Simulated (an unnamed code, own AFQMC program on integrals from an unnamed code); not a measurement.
**CH2Ge (singlet): quantum Monte Carlo beside coupled cluster at distance Ge1–C2 = 1.831 Å, cc-pVDZ**

How near does AFQMC come to the top of the ladder for CH2Ge (singlet)?

Computed with the unnamed code, Gaussian basis, and an in-house AFQMC program on its integrals; all values are calculated. Level: cc-pVDZ, frozen cores.

The runs, in order: PBE (unrestricted); r2SCAN (unrestricted); PBE0 (unrestricted); B3LYP (unrestricted); wB97M-V (unrestricted); B2PLYP (unrestricted); CCSD(T) on RHF; CCSDT(Q) on RHF; Phaseless AFQMC, CISD trial on RHF; Phaseless AFQMC, single-determinant trial on RHF; Free-projection AFQMC, CISD trial on RHF; Free-projection AFQMC, first-order trial on RHF; Phaseless AFQMC, CISD trial on RHF; UHF; CCSD(T) on UHF; CCSDT(Q) on UHF; Phaseless AFQMC, CISD trial on UHF; Phaseless AFQMC, single-determinant trial on UHF; Free-projection AFQMC, CISD trial on UHF; Free-projection AFQMC, first-order trial on UHF.

4 further runs of the same task are left out: 4 that didn't finish. Runs told in other sessions of the task aren't counted.

## 1. The geometry

The geometry derives from a PBE0/def2-TZVP stationary point (not a proven minimum). One bond is set to the value named and the two fragments are kept rigid. No spin-orbit coupling is included. The filled d shell of Ge may be among the frozen orbitals whatever the setting's name suggests.

4 atoms, charge 0, spin multiplicity 1.

Atoms are counted from 1 here; the program's logs count them from 0.

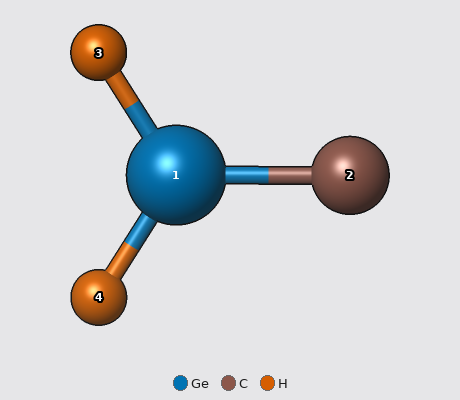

The structure; germanium blue, carbon brown, hydrogen orange; atoms are numbered from 1 in the order of the file.

## 2. PBE (unrestricted)

The input, in.yaml:

```yaml
crystal:
  periodic: [false, false, false]
  atoms:
    - {symbol: Ge, position_ang: [0.000000, 0.000000, 0.234821]}
    - {symbol: C, position_ang: [0.000000, 0.000000, -1.596582]}
    - {symbol: H, position_ang: [0.000000, 1.293054, 1.050973]}
    - {symbol: H, position_ang: [0.000000, -1.293054, 1.050973]}
basis:
  gaussian: {orbitals: cc-pVDZ}
magnetization: {spin_polarized: true, initial_magnetization: 0}
hamiltonian: {xc: {name: PBE}}
output: {orbitals: {seedname: orbitals}}
```

On the command line:

```
$ dft run in.yaml --threads 1 --pin off --events-out ev --progress --plain --max-ram 1382MiB
```

Log (excerpt; [...] marks lines left out):

```text
Functional definition: PBE
  name "PBE"
  cite "Perdew, Burke & Ernzerhof, Phys. Rev. Lett. 77, 3865 (1996) doi:10.1103/PhysRevLett.77.3865"
  parent pbe
[...]
671 factors; their error is unknown
[...]
mean field -57570.74907411 eV, -2115.6860056184 hartree, gradient 3.6e-6 eV, S^2 0.377134; 19 other end points of the search recorded, 0 dependent functions left out
reference -57570.74910101 eV, -2115.6860066069 hartree; 20, 20 occupied and 31, 31 virtual orbitals, 671 factors
Total energy: -57570.74910101 eV, -2115.6860066069 hartree
```

It took 6.5 s on 1 thread of Intel Xeon 6975P-C (Granite Rapids), shared host.

From the report: ⟨S²⟩ of the determinant 0.377 (pure singlet: 0.00).

## 3. r2SCAN (unrestricted)

in.yaml: that of step 2 with these lines changed.

```diff
@@ -10,3 +10,2 @@
 magnetization: {spin_polarized: true, initial_magnetization: 0}
-hamiltonian: {xc: {name: PBE}}
-output: {orbitals: {seedname: orbitals}}
+hamiltonian: {xc: {name: r2SCAN}}
```

Same command.

Log (excerpt; [...] marks lines left out):

```text
Functional definition: r2SCAN
  name "r2SCAN"
  cite "Furness, Kaplan, Ning, Perdew & Sun, J. Phys. Chem. Lett. 11, 8208 (2020) doi:10.1021/acs.jpclett.0c02405"
  cite "Furness, Kaplan, Ning, Perdew & Sun, J. Phys. Chem. Lett. 11, 9248 (2020) doi:10.1021/acs.jpclett.0c03077"
  parent r2scan
[...]
671 factors; their error is unknown
[...]
mean field -57579.83772324 eV, -2116.0200073131 hartree, gradient 8.6e-6 eV, S^2 0.528286; 16 other end points of the search recorded, 0 dependent functions left out
reference -57579.83773175 eV, -2116.0200076261 hartree; 20, 20 occupied and 31, 31 virtual orbitals, 671 factors
Total energy: -57579.83773175 eV, -2116.0200076261 hartree
```

It took 18 s on 1 thread of Intel Xeon 6975P-C (Granite Rapids), shared host.

From the report: ⟨S²⟩ of the determinant 0.528 (pure singlet: 0.00). The determinant of r2SCAN (⟨S²⟩ 0.53) is far from a pure spin state, so its energy mixes those of several spin states; that is harmless only where they are near-degenerate.

## 4. PBE0 (unrestricted)

in.yaml: that of step 3 with these lines changed.

```diff
@@ -10,2 +10,3 @@
 magnetization: {spin_polarized: true, initial_magnetization: 0}
-hamiltonian: {xc: {name: r2SCAN}}
+hamiltonian: {xc: {name: PBE0}}
+output: {orbitals: {seedname: orbitals}}
```

Same command.

Log (excerpt; [...] marks lines left out):

```text
Functional definition: PBE0
  name "PBE0"
  cite "Adamo & Barone, J. Chem. Phys. 110, 6158 (1999) doi:10.1063/1.478522"
  cite "Perdew, Burke & Ernzerhof, Phys. Rev. Lett. 77, 3865 (1996) doi:10.1103/PhysRevLett.77.3865"
  parent pbe
[...]
546 factors; integrals over basis functions are off by at most 1.1e-3 eV
[...]
mean field -57572.21674957 eV, -2115.7399416964 hartree, gradient 3.3e-6 eV, S^2 0.417333; 6 other end points of the search recorded, 0 dependent functions left out
reference -57572.21676975 eV, -2115.7399424383 hartree; 20, 20 occupied and 31, 31 virtual orbitals, 546 factors
Total energy: -57572.21676975 eV, -2115.7399424383 hartree
```

Wall time 4.8 s (1 thread of Intel Xeon 6975P-C (Granite Rapids), shared host).

From the report: ⟨S²⟩ of the determinant 0.417 (pure singlet: 0.00).

## 5. B3LYP (unrestricted)

in.yaml: that of step 4 with these lines changed.

```diff
@@ -10,3 +10,2 @@
 magnetization: {spin_polarized: true, initial_magnetization: 0}
-hamiltonian: {xc: {name: PBE0}}
-output: {orbitals: {seedname: orbitals}}
+hamiltonian: {xc: {name: B3LYP}}
```

The command is unchanged.

Log (excerpt; [...] marks lines left out):

```text
Functional definition: B3LYP
  name "B3LYP"
  cite "Stephens, Devlin, Chabalowski & Frisch, J. Phys. Chem. 98, 11623 (1994) doi:10.1021/j100096a001"
  cite "Becke, Phys. Rev. A 38, 3098 (1988) doi:10.1103/PhysRevA.38.3098"
  cite "Lee, Yang & Parr, Phys. Rev. B 37, 785 (1988) doi:10.1103/PhysRevB.37.785"
  cite "Vosko, Wilk & Nusair, Can. J. Phys. 58, 1200 (1980) doi:10.1139/p80-159"
[...]
546 factors; integrals over basis functions are off by at most 1.1e-3 eV
[...]
mean field -57582.14235747 eV, -2116.1047010592 hartree, gradient 4.4e-6 eV, S^2 0.315259; 8 other end points of the search recorded, 0 dependent functions left out
reference -57582.14254968 eV, -2116.1047081226 hartree; 20, 20 occupied and 31, 31 virtual orbitals, 546 factors
Total energy: -57582.14254968 eV, -2116.1047081226 hartree
```

Run time: 5.5 s. Hardware: 1 thread of Intel Xeon 6975P-C (Granite Rapids), shared host.

From the report: ⟨S²⟩ of the determinant 0.315 (pure singlet: 0.00).

## 6. wB97M-V (unrestricted)

in.yaml: that of step 5 with these lines changed.

```diff
@@ -10,2 +10,3 @@
 magnetization: {spin_polarized: true, initial_magnetization: 0}
-hamiltonian: {xc: {name: B3LYP}}
+hamiltonian: {xc: {name: wB97M-V}}
+output: {orbitals: {seedname: orbitals}}
```

Launched as before.

Log (excerpt; [...] marks lines left out):

```text
Functional definition: wB97M-V
  name "wB97M-V"
  cite "Mardirossian & Head-Gordon, J. Chem. Phys. 144, 214110 (2016) doi:10.1063/1.4952647"
  cite "Becke, J. Chem. Phys. 107, 8554 (1997) doi:10.1063/1.475007"
  cite "Vydrov & Van Voorhis, J. Chem. Phys. 133, 244103 (2010) doi:10.1063/1.3521275"
  # Of w^i u^j: cxij and so on, Table III.
[...]
  gx(w, u) = 1 - cx + cx01*u + cx10*w
[...]
546 factors; integrals over basis functions are off by at most 1.1e-3 eV
161 factors; integrals over basis functions are off by at most 5.2e-6 eV
[...]
mean field -57577.02213622 eV, -2115.9165363989 hartree, gradient 4.8e-6 eV, S^2 0.000000; 3 other end points of the search recorded, 0 dependent functions left out
reference -57577.02216825 eV, -2115.9165375760 hartree; 20, 20 occupied and 31, 31 virtual orbitals, 546 factors
Total energy: -57577.02216825 eV, -2115.9165375760 hartree
```

It took 6.5 s on 1 thread of Intel Xeon 6975P-C (Granite Rapids), shared host.

From the report: ⟨S²⟩ of the determinant 0.000 (pure singlet: 0.00).

## 7. B2PLYP (unrestricted)

in.yaml: that of step 6 with these lines changed.

```diff
@@ -10,3 +10,3 @@
 magnetization: {spin_polarized: true, initial_magnetization: 0}
-hamiltonian: {xc: {name: wB97M-V}}
-output: {orbitals: {seedname: orbitals}}
+hamiltonian: {xc: {name: B2PLYP}}
+correlation: {electrons: outside_noble_gas}
```

Launched as before.

Log (excerpt; [...] marks lines left out):

```text
Functional definition: B2PLYP
  name "B2PLYP"
  cite "Grimme, J. Chem. Phys. 124, 034108 (2006) doi:10.1063/1.2148954"
  cite "Becke, Phys. Rev. A 38, 3098 (1988) doi:10.1103/PhysRevA.38.3098"
  cite "Lee, Yang & Parr, Phys. Rev. B 37, 785 (1988) doi:10.1103/PhysRevB.37.785"
[...]
546 factors; integrals over basis functions are off by at most 1.1e-3 eV
[...]
mean field -57566.35945895 eV, -2115.5246902365 hartree, gradient 2.9e-6 eV, S^2 0.490369; 10 other end points of the search recorded, 0 dependent functions left out
15 core orbitals not correlated: weight in the atoms' cores, before any rotation towards them, 0.999 or more for the frozen orbitals, at most 0.001 for the correlated occupied ones
reference -57566.35958160 eV, -2115.5246947437 hartree; 5, 5 occupied and 31, 31 virtual orbitals, 546 factors
second order -6.58891706 eV of doubles, -0.00000000 eV of singles
Total energy: -57568.13858920 eV, -2115.5900720673 hartree
```

It took 6.5 s on 1 thread of Intel Xeon 6975P-C (Granite Rapids), shared host.

From the report: ⟨S²⟩ of the determinant 0.490 (pure singlet: 0.00).

## 8. CCSD(T) on RHF

in.yaml: that of step 7 with these lines changed.

```diff
@@ -9,4 +9,3 @@
   gaussian: {orbitals: cc-pVDZ}
-magnetization: {spin_polarized: true, initial_magnetization: 0}
-hamiltonian: {xc: {name: B2PLYP}}
-correlation: {electrons: outside_noble_gas}
+magnetization: {spin_polarized: false}
+correlation: {method: ccsd_t, electrons: outside_noble_gas, hamiltonian_folder: ham}
```

The command is unchanged.

Log (excerpt; [...] marks lines left out):

```text
Functional definition: HF
  name "HF"
  cite "Fock, Z. Phys. 61, 126 (1930) doi:10.1007/BF01340294"
  parent pbe
[...]
546 factors; integrals over basis functions are off by at most 1.1e-3 eV
[...]
mean field -57528.93209363 eV, -2114.1492599303 hartree, gradient 1.4e-6 eV, S^2 0.000000; 1 other end points of the search recorded, 0 dependent functions left out; unrestricted orbitals would lower it
[...]
reference -57528.93209363 eV, -2114.1492599303 hartree; 5, 5 occupied and 31, 31 virtual orbitals, 546 factors
second order -5.32860461 eV of doubles, -0.00000000 eV of singles
cycle   1  -6.42901526 eV  change   -2.0e-4 eV  update   1.6e-3
[...]
cycle   8  -6.42989326 eV  change    6.9e-6 eV  update   4.5e-6
perturbative correction -0.27799807 eV, -0.0102162406 hartree
Total energy: -57535.63998496 eV, -2114.3957703900 hartree
```

It took 0.81 s on 1 thread of Intel Xeon 6975P-C (Granite Rapids), shared host.

From the report: correlation -6.7079 eV; T1 0.024; largest double amplitude 0.17.

This run also writes the integrals to the folder ham.

## 9. CCSDT(Q) on RHF

in.yaml: that of step 8 with these lines changed.

```diff
@@ -10,2 +10,2 @@
 magnetization: {spin_polarized: false}
-correlation: {method: ccsd_t, electrons: outside_noble_gas, hamiltonian_folder: ham}
+correlation: {method: ccsdt_q, electrons: outside_noble_gas}
```

Launched as before.

Log (excerpt; [...] marks lines left out):

```text
Functional definition: HF
  name "HF"
  cite "Fock, Z. Phys. 61, 126 (1930) doi:10.1007/BF01340294"
  parent pbe
[...]
993 factors; integrals over basis functions are off by at most 2.2e-7 eV
[...]
mean field -57528.93225487 eV, -2114.1492658558 hartree, gradient 9.2e-6 eV, S^2 0.000000; 1 other end points of the search recorded, 0 dependent functions left out; unrestricted orbitals would lower it
[...]
reference -57528.93225487 eV, -2114.1492658558 hartree; 5, 5 occupied and 31, 31 virtual orbitals, 993 factors
second order -5.32865192 eV of doubles, -0.00000000 eV of singles
cycle   1  -5.97752045 eV  change   -6.5e-1 eV  update   1.0e-1
[...]
cycle  22  -6.74661753 eV  change   -4.1e-7 eV  update   7.1e-7
perturbative correction -0.02642351 eV, -0.0009710462 hartree
Total energy: -57535.70529592 eV, -2114.3981705232 hartree
```

It took 3.1 s on 1 thread of Intel Xeon 6975P-C (Granite Rapids), shared host.

From the report: correlation -6.7730 eV; T1 0.026; largest double amplitude 0.20.

## 10. Phaseless AFQMC, CISD trial on RHF

It reads the integrals that the CCSD(T) run on this determinant wrote.

On the command line:

```
$ afqmc ham --method phaseless --trial cisd --walkers 70 --populations 1 --least-time 40 --time-step 0.005 --steps-per-block 50 --equilibration-blocks 28 --max-blocks 300 --target-error 0.00038 --factor-cut 1e-05 --seed 5356 --release-times 0.24,0.51,0.99,1.62,2.4 --release-step 0.03 --release-every 4 --taylor-order 6
```

Log:

```text
orbitals 36  electrons 5 5  factors 289 of 546
reference energy -2114.14925993 Eh
CCSD correlation -0.23629412 Eh in 13 cycles, weight of the determinant in the CISD state 0.8394
energy of the start -2114.385554 Eh
 block  time / (1/Eh)  mean weight  energy / Eh
     1     0.250  1.0010  -2114.381629
     2     0.500  1.0002  -2114.382322
     3     0.750  1.0003  -2114.384458
     4     1.000  1.0014  -2114.386820
     5     1.250  0.9991  -2114.385861
     6     1.500  1.0011  -2114.388214
     7     1.750  0.9987  -2114.388934
     8     2.000  1.0013  -2114.392225
     9     2.250  0.9989  -2114.391641
    10     2.500  0.9988  -2114.388165
    17     4.250  1.0010  -2114.393869
    25     6.250  0.9986  -2114.392431
    33     8.250  1.0017  -2114.402434
    41    10.250  1.0009  -2114.393252
    49    12.250  0.9987  -2114.397175
    57    14.250  0.9996  -2114.396756
    65    16.250  1.0004  -2114.402058
    73    18.250  0.9975  -2114.390854
    81    20.250  1.0021  -2114.408327
    89    22.250  0.9982  -2114.390808
    97    24.250  0.9995  -2114.398339
   105    26.250  0.9982  -2114.391344
   113    28.250  1.0004  -2114.396380
   121    30.250  1.0006  -2114.401566
   129    32.250  1.0014  -2114.390737
   137    34.250  0.9974  -2114.405672
   145    36.250  1.0004  -2114.398871
   153    38.250  1.0006  -2114.390579
   161    40.250  1.0008  -2114.397888
   169    42.250  1.0024  -2114.401800
   177    44.250  1.0024  -2114.402112
   185    46.250  0.9997  -2114.403278
   193    48.250  1.0016  -2114.395969
   201    50.250  0.9985  -2114.392462
   209    52.250  0.9991  -2114.387343
   217    54.250  0.9991  -2114.406225
   225    56.250  1.0001  -2114.398804
   233    58.250  1.0000  -2114.399716
   241    60.250  1.0003  -2114.398653
   249    62.250  1.0016  -2114.399467
   257    64.250  0.9983  -2114.398436
   265    66.250  1.0005  -2114.400326
   273    68.250  1.0002  -2114.398270
   281    70.250  0.9988  -2114.393148
   289    72.250  1.0002  -2114.400415
   297    74.250  1.0003  -2114.392783
   305    76.250  1.0011  -2114.391916
   313    78.250  1.0011  -2114.400240
   321    80.250  0.9979  -2114.397443
blocks merged  error / Eh  count
     1  0.000340  300
     2  0.000433  150
     4  0.000521  75
     8  0.000572  37
    16  0.000654  18
    32  0.000687  9
released: time / (1/Eh)  energy / Eh  error  mean overlap
  0.24  -2114.398501  0.000679  0.9947
  0.51  -2114.398999  0.000751  0.9931
  0.99  -2114.399092  0.000723  0.9880
  1.62  -2114.398019  0.000872  0.9886
  2.40  -2114.399514  0.000899  0.9700
energy -2114.397420 +/- 0.000654 Eh
```

Energy -57535.6849 ± 0.0178 eV. Caveats: constraint bias not in the error; error above the target.

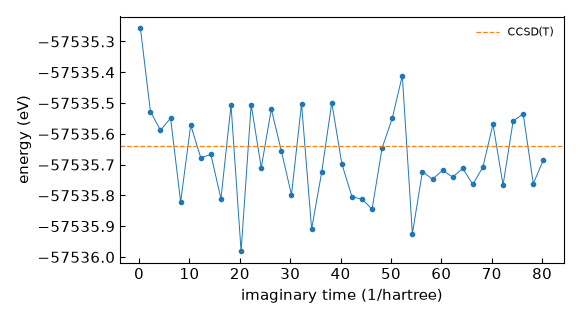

Block energies along the walk.

## 11. Phaseless AFQMC, single-determinant trial on RHF

It reads the integrals that the CCSD(T) run on this determinant wrote.

On the command line:

```
$ afqmc ham --method phaseless --trial hf --walkers 140 --populations 1 --least-time 40 --time-step 0.005 --steps-per-block 20 --equilibration-blocks 112 --max-blocks 600 --target-error 0.00114 --factor-cut 1e-05 --seed 9921 --taylor-order 6
```

Log:

```text
orbitals 36  electrons 5 5  factors 289 of 546
reference energy -2114.14925993 Eh
CCSD correlation -0.23629412 Eh in 13 cycles, weight of the determinant in the CISD state 0.8394
energy of the start -2114.149260 Eh
 block  time / (1/Eh)  mean weight  energy / Eh
     1     0.100  1.0006  -2114.189356
     2     0.200  1.0005  -2114.226215
     3     0.300  1.0004  -2114.245938
     4     0.400  1.0007  -2114.263223
     5     0.500  1.0017  -2114.289142
     6     0.600  1.0001  -2114.299260
     7     0.700  1.0021  -2114.311325
     8     0.800  1.0014  -2114.321968
     9     0.900  0.9997  -2114.326846
    10     1.000  1.0000  -2114.330695
    18     1.800  0.9996  -2114.364822
    35     3.500  0.9994  -2114.382231
    52     5.200  1.0015  -2114.418274
    69     6.900  0.9991  -2114.394269
    86     8.600  1.0002  -2114.406255
   103    10.300  0.9996  -2114.377876
   120    12.000  0.9993  -2114.387730
   137    13.700  1.0002  -2114.418481
   154    15.400  1.0003  -2114.386594
   171    17.100  1.0003  -2114.391248
   188    18.800  1.0000  -2114.398332
   205    20.500  1.0014  -2114.364691
   222    22.200  1.0002  -2114.363568
   239    23.900  1.0003  -2114.380272
   256    25.600  0.9998  -2114.401080
   273    27.300  1.0005  -2114.401373
   290    29.000  0.9977  -2114.407533
   307    30.700  1.0021  -2114.392358
   324    32.400  0.9991  -2114.400546
   341    34.100  1.0016  -2114.442507
   358    35.800  1.0007  -2114.420936
   375    37.500  1.0001  -2114.376129
   392    39.200  1.0015  -2114.417807
   409    40.900  0.9991  -2114.404006
   426    42.600  0.9995  -2114.425626
   443    44.300  0.9993  -2114.434179
   460    46.000  1.0009  -2114.436599
   477    47.700  1.0011  -2114.366935
   494    49.400  1.0002  -2114.387712
   511    51.100  0.9997  -2114.402943
   528    52.800  1.0018  -2114.395637
   545    54.500  0.9993  -2114.392753
   562    56.200  1.0001  -2114.396520
   579    57.900  1.0011  -2114.388575
   596    59.600  0.9995  -2114.376432
   613    61.300  1.0009  -2114.407077
   630    63.000  0.9999  -2114.370092
   647    64.700  0.9995  -2114.383418
   664    66.400  0.9988  -2114.429150
   681    68.100  1.0011  -2114.404161
   698    69.800  1.0014  -2114.393835
blocks merged  error / Eh  count
     1  0.001009  600
     2  0.001346  300
     4  0.001735  150
     8  0.002226  75
    16  0.002695  37
    32  0.003442  18
    64  0.004089  9
energy -2114.400349 +/- 0.003442 Eh
```

Energy -57535.7646 ± 0.0937 eV. The run doesn't count as converged. Caveats: constraint bias not in the error; error not settled; error above the target.

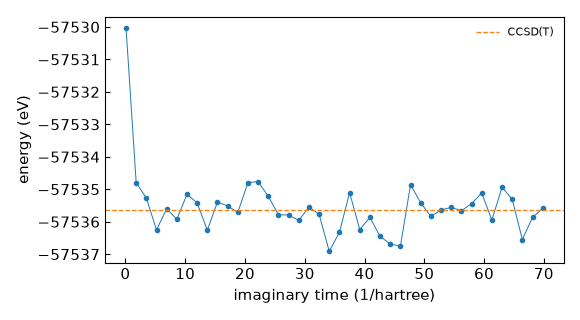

Block energies along the walk.

## 12. Free-projection AFQMC, CISD trial on RHF

It reads the integrals that the CCSD(T) run on this determinant wrote.

On the command line:

```
$ afqmc ham --method free --trial cisd --walkers 70 --time-step 0.03 --max-blocks 80 --target-error 0.00038 --factor-cut 1e-05 --seed 5350 --times 0,0.21,0.42,0.81,1.2,1.8,2.4,3 --taylor-order 8
```

Log:

```text
orbitals 36  electrons 5 5  factors 289 of 546
reference energy -2114.14925993 Eh
CCSD correlation -0.23629412 Eh in 13 cycles, weight of the determinant in the CISD state 0.8394
repeat  energy at the last time / Eh  error
    10  -2114.402426  0.001699
    20  -2114.401851  0.001384
    30  -2114.399920  0.001112
    40  -2114.399151  0.000866
    50  -2114.398230  0.000843
    60  -2114.398259  0.000782
    70  -2114.398222  0.000705
    80  -2114.397661  0.000668
time / (1/Eh)  energy / Eh  error  mean overlap
  0.00  -2114.385468  0.000380  1.1913
  0.21  -2114.389740  0.000372  1.1965
  0.42  -2114.392137  0.000384  1.1978
  0.81  -2114.394671  0.000326  1.2031
  1.20  -2114.395765  0.000429  1.2140
  1.80  -2114.396595  0.000429  1.2276
  2.40  -2114.397673  0.000561  1.2278
  3.00  -2114.397661  0.000668  1.2424
energy -2114.397661 +/- 0.000668 Eh
```

Energy -57535.6914 ± 0.0182 eV. Caveats: remainder of the start not in the error; error above the target.

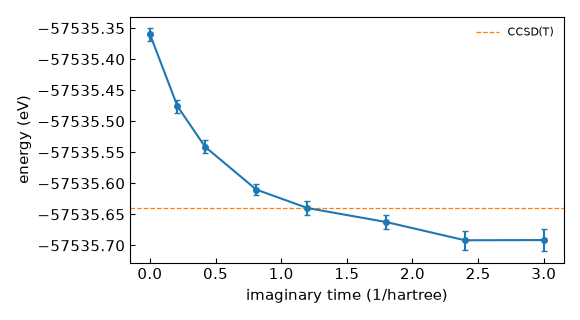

Energy against projection time, with error bars.

## 13. Free-projection AFQMC, first-order trial on RHF (settings varied)

It reads the integrals that the CCSD(T) run on this determinant wrote.

On the command line:

```
$ afqmc ham --method free --trial mp1 --walkers 100 --time-step 0.01 --max-blocks 120 --target-error 0.00076 --factor-cut 1e-05 --seed 2546 --times 0.0,0.4,0.8,1.6,2.4 --taylor-order 8
```

Log:

```text
orbitals 36  electrons 5 5  factors 289 of 546
reference energy -2114.14925993 Eh
CCSD correlation -0.23629412 Eh in 13 cycles, weight of the determinant in the CISD state 0.8394
repeat  energy at the last time / Eh  error
    10  -2114.395203  0.002117
    20  -2114.396917  0.001839
    30  -2114.396773  0.001332
    40  -2114.395941  0.001169
    50  -2114.396083  0.000997
    60  -2114.395791  0.000855
    70  -2114.396084  0.000824
    80  -2114.396040  0.000734
time / (1/Eh)  energy / Eh  error  mean overlap
  0.00  -2114.386215  0.000407  1.1340
  0.40  -2114.392194  0.000410  1.1331
  0.80  -2114.394544  0.000435  1.1376
  1.60  -2114.395757  0.000498  1.1550
  2.40  -2114.396194  0.000743  1.1750
energy -2114.396194 +/- 0.000743 Eh
```

Energy -57535.6515 ± 0.0202 eV. Caveats: remainder of the start not in the error.

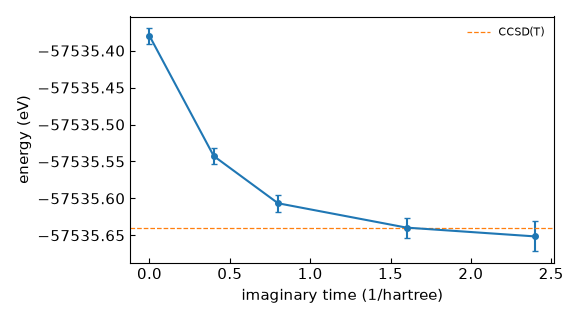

Energy against projection time, with error bars.

(Part 1 of 2 ends here.)
